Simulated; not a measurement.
# C2H3AlFNO: one molecule under many settings

Aim: run C2H3AlFNO under a spread of inputs, and see what each costs and gives.

Computed with an electronic-structure code, Gaussian basis. Level: the settings change from run to run.

**1. The molecule**

The structure was relaxed beforehand with PBE0-D4 in a triple-zeta def2 set.

SMILES `[CH3][Al]([F])[N]=C=O`, 9 atoms, charge 0, spin multiplicity 1.

Atoms are counted from 1 here; the program's logs count them from 0.

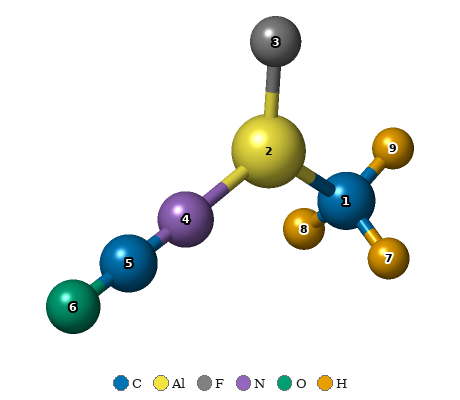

The geometry (carbon blue, aluminium yellow, fluorine grey, nitrogen purple, oxygen teal, hydrogen amber); atoms are numbered from 1 in the order of the file.

**2. LC-wPBE/def2-TZVPP**

Input file in.yaml:

```yaml
crystal:
  periodic: [false, false, false]
  atoms:
    - {symbol: C, position_ang: [-0.270947, -1.460772, 0.848343]}
    - {symbol: Al, position_ang: [0.719399, -0.188313, -0.204136]}
    - {symbol: F, position_ang: [2.261489, -0.482857, -0.696537]}
    - {symbol: N, position_ang: [0.036347, 1.359075, -0.699860]}
    - {symbol: C, position_ang: [-0.390382, 2.417026, -1.056855]}
    - {symbol: O, position_ang: [-0.813462, 3.446640, -1.401002]}
    - {symbol: H, position_ang: [-0.570658, -1.020888, 1.803931]}
    - {symbol: H, position_ang: [-1.191200, -1.753586, 0.334726]}
    - {symbol: H, position_ang: [0.307912, -2.362724, 1.054292]}
basis:
  gaussian: {orbitals: def2-TZVPP}
hamiltonian: {xc: {name: LC-wPBE}}
output: {forces: true}
```

Command:

```sh
dft run in.yaml --threads 4 --pin off --events-out ev --progress --plain --max-ram 10444MiB
```

The log of the run, cut to the lines that bear on the results:

```text
Functional definition: LC-wPBE
  name "LC-wPBE"
  cite "Vydrov & Scuseria, J. Chem. Phys. 125, 234109 (2006) doi:10.1063/1.2409292"
  cite "Heyd & Scuseria, J. Chem. Phys. 120, 7274 (2004) doi:10.1063/1.1668634"
  cite "Ernzerhof & Perdew, J. Chem. Phys. 109, 3313 (1998) doi:10.1063/1.476928"
  cite "Perdew, Burke & Ernzerhof, Phys. Rev. Lett. 77, 3865 (1996) doi:10.1103/PhysRevLett.77.3865"
  parent pbe
[...]
1268 factors; their error is unknown
391 factors; integrals over basis functions are off by at most 3.5e-5 eV
[...]
mean field -14973.93479308 eV, -550.2819539481 hartree, gradient 5.0e-5 eV, S^2 0.000000; 0 other end points of the search recorded, 0 dependent functions left out
[...]
reference -14973.93479309 eV, -550.2819539484 hartree; 26, 26 occupied and 213, 213 virtual orbitals, 1268 factors
Total energy: -14973.93479309 eV, -550.2819539484 hartree
Atom 0 at    -0.270947    -1.460772     0.848343 Å, force     0.026800     0.035231    -0.027178 eV/Å
Atom 1 at     0.719399    -0.188313    -0.204136 Å, force    -0.156301    -0.062050     0.095442 eV/Å
Atom 2 at     2.261489    -0.482857    -0.696537 Å, force     0.084875    -0.021413    -0.024166 eV/Å
Atom 3 at     0.036347     1.359075    -0.699860 Å, force    -0.105058     0.272091    -0.093889 eV/Å
Atom 4 at    -0.390382     2.417026    -1.056855 Å, force     0.016819    -0.055795     0.021370 eV/Å
Atom 5 at    -0.813462     3.446640    -1.401002 Å, force     0.087619    -0.206266     0.067827 eV/Å
Atom 6 at    -0.570658    -1.020888     1.803931 Å, force     0.023578    -0.038722    -0.071198 eV/Å
Atom 7 at    -1.191200    -1.753586     0.334726 Å, force     0.072118     0.016545     0.041932 eV/Å
Atom 8 at     0.307912    -2.362724     1.054292 Å, force    -0.050451     0.060380    -0.010140 eV/Å
Dipole moment:    -0.174280    -0.438720     0.293826 e Å
```

Run time: 1.6 s. Hardware: 4 threads of INTEL XEON PLATINUM 8581C at 2.30GHz, shared host.

Largest force 0.306 eV/Å, dipole 2.67 D.

**3. B2GP-PLYP/STO-3G**

Options: a grid of angular degree 47.

Edit in.yaml of step 2 so:

```diff
@@ -13,4 +13,4 @@
 basis:
-  gaussian: {orbitals: def2-TZVPP}
-hamiltonian: {xc: {name: LC-wPBE}}
+  gaussian: {orbitals: STO-3G, final_grid: {core_spheres: 20, valence_spheres: 16, degree: 47}}
+hamiltonian: {xc: {name: B2GP-PLYP}}
 output: {forces: true}
```

Same command.

The log of the run, cut to the lines that bear on the results:

```text
Functional definition: B2GP-PLYP
  name "B2GP-PLYP"
  cite "Karton, Tarnopolsky, Lamère, Schatz & Martin, J. Phys. Chem. A 112, 12868 (2008) doi:10.1021/jp801805p"
  cite "Becke, Phys. Rev. A 38, 3098 (1988) doi:10.1103/PhysRevA.38.3098"
  cite "Lee, Yang & Parr, Phys. Rev. B 37, 785 (1988) doi:10.1103/PhysRevB.37.785"
[...]
485 factors; integrals over basis functions are off by at most 6.3e-5 eV
[...]
mean field -14761.51711618 eV, -542.4757483040 hartree, gradient 1.4e-6 eV, S^2 0.000000; 0 other end points of the search recorded, 0 dependent functions left out
10 core orbitals not correlated: weight in the atoms' cores, before any rotation towards them, 0.999 or more for the frozen orbitals, at most 0.000 for the correlated occupied ones
reference -14761.51720366 eV, -542.4757515189 hartree; 16, 16 occupied and 11, 11 virtual orbitals, 485 factors
second order -9.85933428 eV of doubles, -0.00000000 eV of singles
[...]
Total energy: -14765.06656401 eV, -542.6061881056 hartree
Atom 0 at    -0.270947    -1.460772     0.848343 Å, force     0.263028     0.851546    -0.532252 eV/Å
Atom 1 at     0.719399    -0.188313    -0.204136 Å, force     0.641439    -0.095564    -0.219580 eV/Å
Atom 2 at     2.261489    -0.482857    -0.696537 Å, force    -1.217086     0.321702     0.343943 eV/Å
Atom 3 at     0.036347     1.359075    -0.699860 Å, force     1.637990    -3.997379     1.337446 eV/Å
Atom 4 at    -0.390382     2.417026    -1.056855 Å, force     1.394104    -3.352343     1.113040 eV/Å
Atom 5 at    -0.813462     3.446640    -1.401002 Å, force    -2.697762     6.571996    -2.197490 eV/Å
Atom 6 at    -0.570658    -1.020888     1.803931 Å, force    -0.005754    -0.064791     0.112504 eV/Å
Atom 7 at    -1.191200    -1.753586     0.334726 Å, force    -0.050789    -0.121994     0.003650 eV/Å
Atom 8 at     0.307912    -2.362724     1.054292 Å, force     0.034831    -0.113174     0.038739 eV/Å
Dipole moment:     0.110184    -0.472196     0.192425 e Å
```

Wall time 1.1 s (4 threads of INTEL XEON PLATINUM 8581C at 2.30GHz, shared host).

Largest force 7.436 eV/Å, dipole 2.51 D.

**4. B2PLYP/aug-pcseg-2**

Edit in.yaml of step 3 so:

```diff
@@ -13,4 +13,4 @@
 basis:
-  gaussian: {orbitals: STO-3G, final_grid: {core_spheres: 20, valence_spheres: 16, degree: 47}}
-hamiltonian: {xc: {name: B2GP-PLYP}}
+  gaussian: {orbitals: aug-pcseg-2}
+hamiltonian: {xc: {name: B2PLYP}}
 output: {forces: true}
```

Same command.

The log of the run, cut to the lines that bear on the results:

```text
Functional definition: B2PLYP
  name "B2PLYP"
  cite "Grimme, J. Chem. Phys. 124, 034108 (2006) doi:10.1063/1.2148954"
  cite "Becke, Phys. Rev. A 38, 3098 (1988) doi:10.1103/PhysRevA.38.3098"
  cite "Lee, Yang & Parr, Phys. Rev. B 37, 785 (1988) doi:10.1103/PhysRevB.37.785"
[...]
2206 factors; integrals over basis functions are off by at most 7.6e-4 eV
[...]
mean field -14963.36296182 eV, -549.8934463151 hartree, gradient 3.9e-6 eV, S^2 0.000000; 0 other end points of the search recorded, 0 dependent functions left out
10 core orbitals not correlated: weight in the atoms' cores, before any rotation towards them, 1.000 or more for the frozen orbitals, at most 0.000 for the correlated occupied ones
reference -14963.36318484 eV, -549.8934545111 hartree; 16, 16 occupied and 323, 323 virtual orbitals, 2206 factors
second order -34.89674132 eV of doubles, -0.00000000 eV of singles
[...]
Total energy: -14972.78530500 eV, -550.2397110403 hartree
Atom 0 at    -0.270947    -1.460772     0.848343 Å, force    -0.086445    -0.115939     0.095904 eV/Å
Atom 1 at     0.719399    -0.188313    -0.204136 Å, force    -0.034086    -0.019249     0.023026 eV/Å
Atom 2 at     2.261489    -0.482857    -0.696537 Å, force     0.115940    -0.027807    -0.033833 eV/Å
Atom 3 at     0.036347     1.359075    -0.699860 Å, force     0.136593    -0.346400     0.118231 eV/Å
Atom 4 at    -0.390382     2.417026    -1.056855 Å, force     0.079282    -0.184075     0.060073 eV/Å
Atom 5 at    -0.813462     3.446640    -1.401002 Å, force    -0.261479     0.638479    -0.213662 eV/Å
Atom 6 at    -0.570658    -1.020888     1.803931 Å, force     0.028545    -0.055170    -0.093621 eV/Å
Atom 7 at    -1.191200    -1.753586     0.334726 Å, force     0.094191     0.020103     0.059568 eV/Å
Atom 8 at     0.307912    -2.362724     1.054292 Å, force    -0.072541     0.090060    -0.015687 eV/Å
Dipole moment:    -0.177998    -0.436930     0.294465 e Å
```

Wall time 25 s (4 threads of INTEL XEON PLATINUM 8581C at 2.30GHz, shared host); peak memory 1.6 GiB.

Largest force 0.722 eV/Å, dipole 2.67 D.

**5. PBE0/def2-TZVP**

This run has atoms shaken by 0.03 Å, a grid of angular degree 11, D4 dispersion, high accuracy.

Input file in.yaml:

```yaml
crystal:
  periodic: [false, false, false]
  atoms:
    - {symbol: C, position_ang: [-0.258834, -1.429792, 0.931018]}
    - {symbol: Al, position_ang: [0.752669, -0.172573, -0.247977]}
    - {symbol: F, position_ang: [2.245793, -0.459600, -0.641026]}
    - {symbol: N, position_ang: [0.069595, 1.379256, -0.690515]}
    - {symbol: C, position_ang: [-0.408535, 2.372712, -1.041704]}
    - {symbol: O, position_ang: [-0.878532, 3.486683, -1.382952]}
    - {symbol: H, position_ang: [-0.599933, -0.929052, 1.820212]}
    - {symbol: H, position_ang: [-1.189368, -1.754240, 0.345813]}
    - {symbol: H, position_ang: [0.312998, -2.380857, 1.006057]}
basis:
  gaussian: {orbitals: def2-TZVP, final_grid: {core_spheres: 5, valence_spheres: 4, degree: 11}}
hamiltonian: {xc: {name: PBE0}, dispersion: d4}
accuracy: high
output: {forces: true}
```

Launched as before.

The log of the run, cut to the lines that bear on the results:

```text
Functional definition: PBE0
  name "PBE0"
  cite "Adamo & Barone, J. Chem. Phys. 110, 6158 (1999) doi:10.1063/1.478522"
  cite "Perdew, Burke & Ernzerhof, Phys. Rev. Lett. 77, 3865 (1996) doi:10.1103/PhysRevLett.77.3865"
  parent pbe
[...]
3555 factors; integrals over basis functions are off by at most 1.8e-8 eV
[...]
mean field -14968.59432456 eV, -550.0856953498 hartree, gradient 4.8e-8 eV, S^2 0.000000; 0 other end points of the search recorded, 0 dependent functions left out
[...]
reference -14968.59432885 eV, -550.0856955076 hartree; 26, 26 occupied and 184, 184 virtual orbitals, 3555 factors
Total energy: -14968.73500033 eV, -550.0908650890 hartree
Atom 0 at    -0.258834    -1.429792     0.931018 Å, force    -0.277976    -0.593073    -2.831040 eV/Å
Atom 1 at     0.752669    -0.172573    -0.247977 Å, force    -2.657848    -0.643271     1.783596 eV/Å
Atom 2 at     2.245793    -0.459600    -0.641026 Å, force     2.331109    -0.404610    -0.769673 eV/Å
Atom 3 at     0.069595     1.379256    -0.690515 Å, force     1.100233    -2.574641     0.648343 eV/Å
Atom 4 at    -0.408535     2.372712    -1.041704 Å, force    -3.553379     8.908320    -2.583500 eV/Å
Atom 5 at    -0.878532     3.486683    -1.382952 Å, force     2.297467    -5.781602     1.603798 eV/Å
Atom 6 at    -0.599933    -0.929052     1.820212 Å, force     0.072704    -0.255227     0.730806 eV/Å
Atom 7 at    -1.189368    -1.754240     0.345813 Å, force     0.934295     0.554471     0.775916 eV/Å
Atom 8 at     0.312998    -2.380857     1.006057 Å, force    -0.246606     0.789633     0.641752 eV/Å
Dipole moment:    -0.044324    -0.625781     0.219144 e Å
```

Run time: 6.5 s. Hardware: 4 threads of INTEL XEON PLATINUM 8581C at 2.30GHz, shared host; peak memory 1.1 GiB.

Largest force 9.933 eV/Å, dipole 3.19 D.

(Part 1 of 2 ends here.)

Hardware used for the timed runs behind this: 4 threads of Intel Xeon Platinum 8581C. The machines were shared, and the program was a development build.
